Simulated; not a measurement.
# CH₅AlOS: one molecule under many settings, part 2 of 2

Gaussian basis; the settings change from run to run.

## (7) wB97/cc-pVTZ

File in.yaml:

```yaml
crystal:
  periodic: [false, false, false]
  atoms:
    - {symbol: Al, position_ang: [-0.076285, 1.248892, -0.676540]}
    - {symbol: O, position_ang: [-0.337182, -0.460556, -1.058979]}
    - {symbol: C, position_ang: [0.192412, -1.185122, -0.040803]}
    - {symbol: S, position_ang: [0.457465, -0.045863, 1.439438]}
    - {symbol: H, position_ang: [1.301814, 1.876487, -1.148992]}
    - {symbol: H, position_ang: [-1.374566, 2.122692, -0.428552]}
    - {symbol: H, position_ang: [-0.448640, -2.003826, 0.300624]}
    - {symbol: H, position_ang: [1.201960, -1.571426, -0.234915]}
    - {symbol: H, position_ang: [-0.828478, -0.027576, 1.831517]}
basis:
  gaussian: {orbitals: cc-pVTZ}
hamiltonian: {xc: {name: wB97}}
```

The run is started by

```bash
dft run in.yaml --threads 2 --pin off --events-out ev --progress --plain --max-ram 4352MiB
```

Log:

```text
Functional definition: wB97
  name "wB97"
  cite "Chai & Head-Gordon, J. Chem. Phys. 128, 084106 (2008) doi:10.1063/1.2834918"
  cite "Becke, J. Chem. Phys. 107, 8554 (1997) doi:10.1063/1.475007"
  parameter omega = 0.4/bohr
  parameter cx1 = 1.13116
  parameter cx2 = -2.74915
  parameter cx3 = 12.0900
  parameter cx4 = -5.71642
  parameter css1 = -2.55352
  parameter css2 = 11.8926
  parameter css3 = -26.9452
  parameter css4 = 17.0927
  parameter cos1 = 3.99051
  parameter cos2 = -17.0066
  parameter cos3 = 1.07292
  parameter cos4 = 8.88211
  # The coefficients of nought are those of the uniform gas.
  exchange = spin_sum(e_x_unif_sr(omega)*poly(b97_u_x, 1, cx1, cx2, cx3, cx4)) + exact_x_lr(omega)
  correlation = spin_sum(e_c_pw_same_spin*poly(b97_u_same, 1, css1, css2, css3, css4))
      + integral(e_c_pw_opposite_spin*poly(b97_u_opposite, 1, cos1, cos2, cos3, cos4))
1172 factors; their error is unknown
380 factors; integrals over basis functions are off by at most 3.1e-5 eV
mean field evaluation 1: about -20595.6912 eV, gradient 4.7e1 eV
mean field evaluation 2: about -20594.6041 eV, gradient 5.6e1 eV
mean field evaluation 4: about -20599.6100 eV, gradient 1.2e0 eV
mean field evaluation 8: about -20599.6154 eV, gradient 2.8e-2 eV
mean field evaluation 16: about -20599.5803 eV, gradient 4.3e-5 eV
mean field -20599.58030838 eV, -757.0206134358 hartree, gradient 4.3e-5 eV, S^2 0.000000; 0 other end points of the search recorded, 0 dependent functions left out
reference -20599.58029636 eV, -757.0206129943 hartree; 24, 24 occupied and 174, 174 virtual orbitals, 1172 factors
Total energy: -20599.58029636 eV, -757.0206129943 hartree
```

Wall time 11 s (2 threads of AMD EPYC 7R43, shared host); peak memory 0.38 GiB.

## (8) r2SCAN50/6-31++G**

Set apart from the defaults: unrestricted orbitals, high accuracy, the search for lower states set to full.

in.yaml: that of step 7 with these lines changed.

```diff
@@ -13,3 +13,7 @@
 basis:
-  gaussian: {orbitals: cc-pVTZ}
-hamiltonian: {xc: {name: wB97}}
+  gaussian: {orbitals: "6-31++G**"}
+magnetization: {spin_polarized: true, initial_magnetization: 0}
+hamiltonian: {xc: {name: r2SCAN50}}
+accuracy: high
+scf: {lower_state_search: full}
+output: {forces: true}
```

Same command.

Log:

```text
Functional definition: r2SCAN50
  name "r2SCAN50"
  cite "Bursch, Neugebauer, Ehlert & Grimme, J. Chem. Phys. 156, 134105 (2022) doi:10.1063/5.0086040"
  cite "Furness, Kaplan, Ning, Perdew & Sun, J. Phys. Chem. Lett. 11, 8208 (2020) doi:10.1021/acs.jpclett.0c02405"
  cite "Furness, Kaplan, Ning, Perdew & Sun, J. Phys. Chem. Lett. 11, 9248 (2020) doi:10.1021/acs.jpclett.0c03077"
  parent r2scan
  parameter a = 0.5
  parameter k0 = 0.174
  parameter k1 = 0.065
  parameter a1 = 4.9479
  exchange = (1 - a)*r2scan_x(k0 = k0, k1 = k1, a1 = a1) + a*exact_x
  correlation = r2scan_c
2417 factors; integrals over basis functions are off by at most 3.9e-9 eV
mean field evaluation 1: about -20589.1769 eV, gradient 3.3e1 eV
mean field evaluation 2: about -20589.2146 eV, gradient 3.3e1 eV
mean field evaluation 4: about -20593.5016 eV, gradient 3.1e0 eV
mean field evaluation 8: about -20593.5414 eV, gradient 2.3e-1 eV
mean field evaluation 16: about -20593.5417 eV, gradient 1.3e-5 eV
mean field -20593.54167091 eV, -756.7986976020 hartree, gradient 5.5e-8 eV, S^2 0.000000; 0 other end points of the search recorded, 0 dependent functions left out
the calculation of the forces begins
reference -20593.54167946 eV, -756.7986979161 hartree; 24, 24 occupied and 90, 90 virtual orbitals, 2417 factors
Total energy: -20593.54167946 eV, -756.7986979161 hartree
Atom 0 at    -0.076285     1.248892    -0.676540 Å, force     0.049719     0.171927    -0.096839 eV/Å
Atom 1 at    -0.337182    -0.460556    -1.058979 Å, force     0.131771    -0.163561     0.337192 eV/Å
Atom 2 at     0.192412    -1.185122    -0.040803 Å, force     0.123405    -0.165716     0.037045 eV/Å
Atom 3 at     0.457465    -0.045863     1.439438 Å, force    -0.414062    -0.030921    -0.143513 eV/Å
Atom 4 at     1.301814     1.876487    -1.148992 Å, force    -0.118013    -0.060100     0.052809 eV/Å
Atom 5 at    -1.374566     2.122692    -0.428552 Å, force     0.107422    -0.081979     0.016284 eV/Å
Atom 6 at    -0.448640    -2.003826     0.300624 Å, force     0.137807     0.229308    -0.143789 eV/Å
Atom 7 at     1.201960    -1.571426    -0.234915 Å, force    -0.309822     0.117970    -0.015342 eV/Å
Atom 8 at    -0.828478    -0.027576     1.831517 Å, force     0.291773    -0.016928    -0.043846 eV/Å
Dipole moment:    -0.020610    -0.345530     0.471991 e Å
```

It took 32 s on 2 threads of AMD EPYC 7R43, shared host; peak memory 0.85 GiB.

Largest force 0.439 eV/Å, dipole 2.81 D, ⟨S²⟩ 0.000.

## (9) BLYP/aug-cc-pVDZ

Options: a point charge of -1.00 e beside it, D3(BJ) dispersion, relativity set to none, the search for lower states set to off.

in.yaml: that of step 8 with these lines changed.

```diff
@@ -13,7 +13,4 @@
 basis:
-  gaussian: {orbitals: "6-31++G**"}
-magnetization: {spin_polarized: true, initial_magnetization: 0}
-hamiltonian: {xc: {name: r2SCAN50}}
-accuracy: high
-scf: {lower_state_search: full}
-output: {forces: true}
+  gaussian: {orbitals: aug-cc-pVDZ, point_charges: [{charge: -1.00, position_ang: [5.854, 0.948, -0.666]}]}
+hamiltonian: {xc: {name: BLYP}, dispersion: d3bj, pseudopotentials: {relativity: none}}
+scf: {lower_state_search: off}
```

Launched as before.

Log:

```text
Functional definition: BLYP
  name "BLYP"
  cite "Becke, Phys. Rev. A 38, 3098 (1988) doi:10.1103/PhysRevA.38.3098"
  cite "Lee, Yang & Parr, Phys. Rev. B 37, 785 (1988) doi:10.1103/PhysRevB.37.785"
  parameter beta = 0.0042
  parameter a = 0.04918
  parameter b = 0.132
  parameter c = 0.2533
  parameter d = 0.349
  exchange = b88_x(beta = beta)
  correlation = lyp_c(a = a, b = b, c = c, d = d)
these checks for a lower state are left out or cut short: stability, starts, cluster_reference, orbital_swaps, neighbouring_geometries, increment
1389 factors; their error is unknown
mean field evaluation 1: about -20585.9836 eV, gradient 7.2e1 eV
mean field evaluation 2: about -20399.4479 eV, gradient 2.3e2 eV
mean field evaluation 4: about -20596.1476 eV, gradient 2.9e1 eV
mean field evaluation 8: about -20597.7876 eV, gradient 1.2e-1 eV
mean field evaluation 16: about -20597.7501 eV, gradient 1.0e-4 eV
mean field -20597.75012329 eV, -756.9533553745 hartree, gradient 4.6e-6 eV, S^2 0.000000; 0 other end points of the search recorded, 0 dependent functions left out
reference -20597.75059097 eV, -756.9533725614 hartree; 24, 24 occupied and 121, 121 virtual orbitals, 1389 factors
Total energy: -20598.18961058 eV, -756.9695062344 hartree
Checks for a lower state left out: stability, starts, cluster_reference, orbital_swaps, neighbouring_geometries, increment
```

Wall time 2 s (2 threads of AMD EPYC 7R43, shared host).

## (10) LC-wPBE/def2-TZVPD

This run has charge -1, multiplicity 2, a grid of angular degree 11.

in.yaml: that of step 9 with these lines changed.

```diff
@@ -13,4 +13,5 @@
 basis:
-  gaussian: {orbitals: aug-cc-pVDZ, point_charges: [{charge: -1.00, position_ang: [5.854, 0.948, -0.666]}]}
-hamiltonian: {xc: {name: BLYP}, dispersion: d3bj, pseudopotentials: {relativity: none}}
-scf: {lower_state_search: off}
+  gaussian: {orbitals: def2-TZVPD, final_grid: {core_spheres: 5, valence_spheres: 4, degree: 11}}
+total_charge: -1
+magnetization: {spin_polarized: true, initial_magnetization: 1}
+hamiltonian: {xc: {name: LC-wPBE}}
```

Same command.

Log:

```text
Functional definition: LC-wPBE
  name "LC-wPBE"
  cite "Vydrov & Scuseria, J. Chem. Phys. 125, 234109 (2006) doi:10.1063/1.2409292"
  cite "Heyd & Scuseria, J. Chem. Phys. 120, 7274 (2004) doi:10.1063/1.1668634"
  cite "Ernzerhof & Perdew, J. Chem. Phys. 109, 3313 (1998) doi:10.1063/1.476928"
  cite "Perdew, Burke & Ernzerhof, Phys. Rev. Lett. 77, 3865 (1996) doi:10.1103/PhysRevLett.77.3865"
  parent pbe
  parameter omega = 0.4/bohr
  exchange = pbe_x_sr(omega) + exact_x_lr(omega)
  correlation = pbe_c
1170 factors; their error is unknown
547 factors; integrals over basis functions are off by at most 4.1e-5 eV
mean field evaluation 1: about -20589.6714 eV, gradient 2.2e1 eV
mean field evaluation 2: about -20590.4976 eV, gradient 2.3e1 eV
mean field evaluation 4: about -20592.3246 eV, gradient 1.5e0 eV
mean field evaluation 8: about -20592.4262 eV, gradient 5.2e-1 eV
mean field evaluation 16: about -20592.6612 eV, gradient 5.7e-2 eV
mean field evaluation 32: about -20592.6615 eV, gradient 2.0e-5 eV
mean field -20592.66153204 eV, -756.7663530950 hartree, gradient 8.9e-6 eV, S^2 0.750789; 6 other end points of the search recorded, 0 dependent functions left out
reference -20592.66153205 eV, -756.7663530954 hartree; 25, 24 occupied and 186, 187 virtual orbitals, 1170 factors
Total energy: -20592.66153205 eV, -756.7663530954 hartree
```

It took 25 s on 2 threads of AMD EPYC 7R43, shared host; peak memory 0.77 GiB.

⟨S²⟩ 0.751.

## (11) All runs side by side

```tsv
level	charge	multiplicity	geometry	functions	energy (eV)	time
revPBE0/6-31++G**	0	1	relaxed	114	-20593.271	4.6 s
r2SCANh/6-31G*	0	1	relaxed	78	-20594.082	5.5 s
SVWN5/cc-pVDZ	-1	2	shaken	89	-20505.889	7.5 s
B2PLYP/def2-TZVPD	0	1	scaled	211	-20591.030	35 s
RPBE/def2-mTZVPP	-1	2	relaxed	117	-20598.515	6.5 s
wB97/cc-pVTZ	0	1	relaxed	198	-20599.580	11 s
r2SCAN50/6-31++G**	0	1	relaxed	114	-20593.542	32 s
BLYP/aug-cc-pVDZ	0	1	relaxed, point charge	145	-20598.190	2 s
LC-wPBE/def2-TZVPD	-1	2	relaxed	211	-20592.662	25 s
```

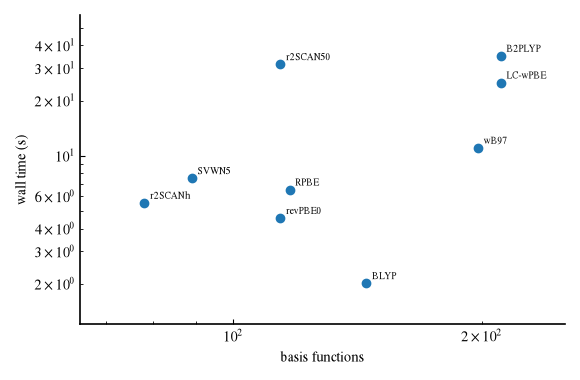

Wall time against the number of basis functions (shared host).

## (12) Summary of results

This closing draws on all 2 parts.

| quantity | value |
| --- | --- |
| runs | 9 |
| quickest | BLYP/aug-cc-pVDZ, 2 s |
| slowest | B2PLYP/def2-TZVPD, 35 s |
| spread of total energies, same state and geometry | 6.3 eV |
| dipole, same state and geometry | 2.68 to 2.81 D |

In words: Run time spans a factor of 17, from BLYP/aug-cc-pVDZ to B2PLYP/def2-TZVPD. The jobs differ in tasks and options as well as level. The totals spread over 6 eV; they can't be compared across methods or bases. At the PBE0-D4/def2-TZVP geometry and in the same state, runs without warnings or point charges leave forces up to 0.44 eV/Å (r2SCAN50/6-31++G**).
